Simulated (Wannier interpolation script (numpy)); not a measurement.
# How BaZn turns charge current into spin current

BaZn, cubic, space group Pm3̄m (No. 221), with a = 4.079 Å. Bands with spin–orbit coupling from PBEsol in Quantum ESPRESSO were turned into Wannier functions on 4 × 4 × 4 k-points and interpolated to 76 × 76 × 76 for the sum, with Fermi occupations at 300 K. σ^z_xy is the flow along x of spin along z, driven by a field along y. Values are in (ħ/e) S/cm and double in the other common unit, ħ/2e. In this cubic crystal one number holds for every such set of perpendicular axes, up to the sign.

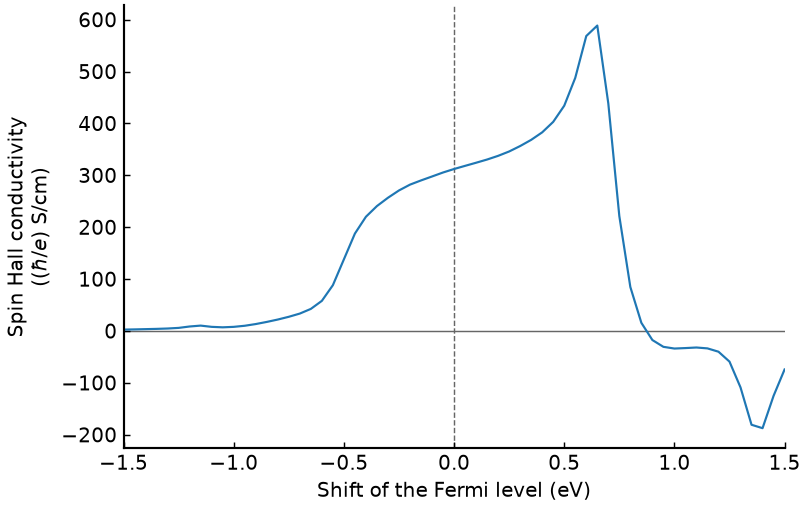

**What spin Hall conductivity does the plot give for the neutral crystal?** 312 (ħ/e) S/cm.

**Does the sign change within the plot, and where?** Yes, at about +0.85 eV.

**Would a small change of filling matter?** Not much: within ±0.1 eV the value runs from 298 to 324 (ħ/e) S/cm.

The unnamed code, with its own potentials, gives 326 (ħ/e) S/cm for the same cell. Small kinks in the curve can come from the finite mesh. Shifting the Fermi level leaves the bands as they are, which real doping does only roughly. Impurity scattering (skew scattering, side jump) isn't included. The run says nothing on whether this crystal structure is the stable one.

Unless a measurement is named, the values are calculated.

Wall times in the study that this comes from, which may hold more runs than are used here (PBEsol, spin-orbit, BaZn, 2 atoms, k-mesh 4×4×4, cutoff 1156.5 eV), on shared hosts:

| program | run | hardware | wall time |
| --- | --- | --- | --- |
| Quantum ESPRESSO's pw.x | SCF | 2 MPI ranks of Arm Neoverse V2 | 48 s |
| Quantum ESPRESSO's pw.x | states at fixed density | 2 MPI ranks of Arm Neoverse V2 | 6.5 min |
| Wannier interpolation script | sums over meshes up to 76×76×76 | 2 threads of Arm Neoverse V2 | 43 s |

Each time is that of one step. Some steps read the files of earlier runs, which need not all be listed here.
